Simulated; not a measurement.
# KMgH₃: electron bands

KMgH₃ in the cubic space group Pm3̄m, a = 4.025 Å. The plot shows bands taken from an LDA calculation by the program (a plane-wave cutoff of 420 eV and 6 × 6 × 6 k-points). Dots are the computed points. Zero is the top of the valence band.

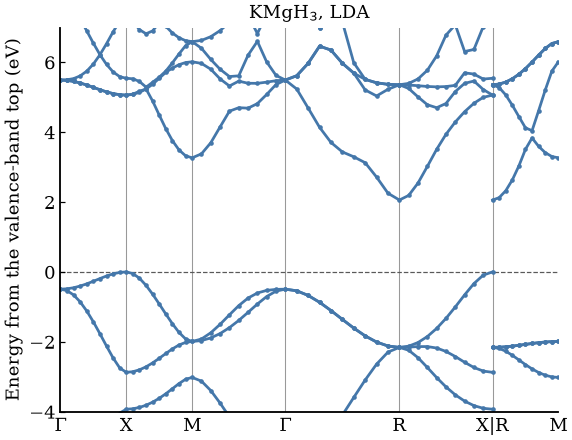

## Questions

1. Where on the path does the valence band peak?
2. Where is the bottom of the conduction band?
3. Is the gap on this path direct, and how large is it?

## Answers

1. At X.
2. At R.
3. Indirect, 2.06 eV; the smallest vertical gap is 4.22 eV.

LDA as a rule gives too small a gap, so the measured one is probably larger.

Cost of the run (SCF and bands, LDA, KMgH3, 5 atoms, k-mesh 6×6×6, cutoff 420 eV): 7.5 s of wall time on 1 × NVIDIA H100 80GB HBM3 (shared by up to 6 runs) with 3 threads of AMD EPYC 7R13 (Zen 3), shared host.
